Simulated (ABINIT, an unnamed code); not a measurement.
Two runs on Rb2H6Pt (Fm-3m).

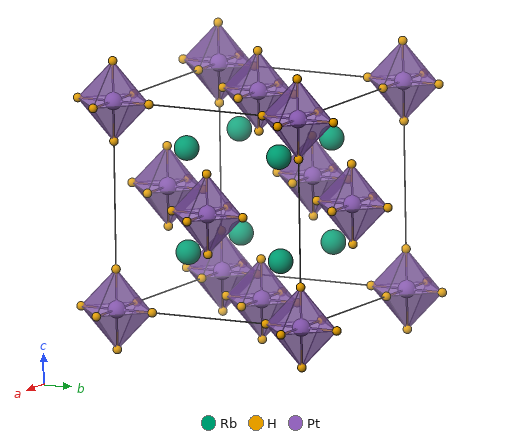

The structure (rubidium teal, hydrogen orange, platinum purple). Some periodic images of atoms are drawn too.

```xyz
9
Lattice="0.0000 4.2608 4.2608 4.2608 0.0000 4.2608 4.2608 4.2608 0.0000" Properties=species:S:1:pos:R:3 pbc="T T T"
Rb    6.3912    6.3912    6.3912
Rb    2.1304    2.1304    2.1304
H     4.2608    4.2608    6.8795
H     4.2608    1.6421    4.2608
H     1.6421    4.2608    4.2608
H     4.2608    4.2608    1.6421
H     4.2608    6.8795    4.2608
H     6.8795    4.2608    4.2608
Pt    0.0000    0.0000    0.0000
```

The cell and positions are those that the Materials Project relaxed with its own functionals (PBE, PBE+U or r2SCAN), kept fixed. Spin-orbit coupling is left out unless a run names it.

The first (ABINIT, G0W0 on LDA, norm-conserving files, 2×2×2 mesh, 123 bands, screening to 114.3 eV, Godby-Needs plasmon pole) moved the gap on the mesh from 3.78 eV to 6.10 eV.

Question: What gap does the second give (unnamed code, G0W0 on LDA, norm-conserving files, 2×2×2 mesh, 123 bands, screening to 114.29 eV, Godby-Needs plasmon pole)?

6.21 eV, that is +0.11 eV from the first. The unnamed code solves the quasiparticle equation, where the first program linearises it; linearised, the unnamed code gives 6.224 eV. The starting gaps are 3.783 eV and 3.772 eV, so the corrections differ by +0.118 eV. No run here separates the causes.

In the G0W0 run levels were corrected at 2 k points alone, so a gap called «on the mesh» is the least over those, and an edge elsewhere would be missed.

The 2×2×2 mesh is coarse for this cell (its supercell is 12 Å along the shortest edge). The RPA ε∞ on it, from the LDA start, is 2.82; such meshes misread the long-range screening, most where the gap is narrow.

Measured cost of this study's runs, whether or not they are used above (LDA, Rb2H6Pt, 9 atoms), on shared hosts:

| program | run | k-mesh | cutoff | bands | empty bands | screening cutoff | frequencies | hardware | wall time |
| --- | --- | --- | --- | --- | --- | --- | --- | --- | --- |
| unnamed code | G0W0 | 2×2×2 | 925.2 eV | – | 102 | 114.3 eV | plasmon pole | 4 threads of Arm Neoverse V2 | 6.5 s |

Each time is that of one step. Some steps read the files of earlier runs, which need not all be listed here.

[Paths, hosts, dates, memory and timing lines, banners, echoed tables and standing remarks are left out of the program output.]

[Logs are printed without paths, hosts, clocks, repeated set-up lines and the standing remarks that a program may print on its own settings, such as how far it seeks lower states.]

[Runs of the session that timed out or met a known fault of the program may be left out.]

[Hosts, paths, dates, database ids (printed as entryN), source tags and the programs' standing remarks are cut or masked in the printed files.]

[G0W0 gaps are taken among the corrected bands and points alone; a level outside them can change the order at an edge.]

[Where the unnamed code stands beside ABINIT at settings called matched, ABINIT's density can come from a denser mesh and the files from another edition; pairs whose starting gaps differed by over 0.03 eV were left out, so agreement reads better than it is.]
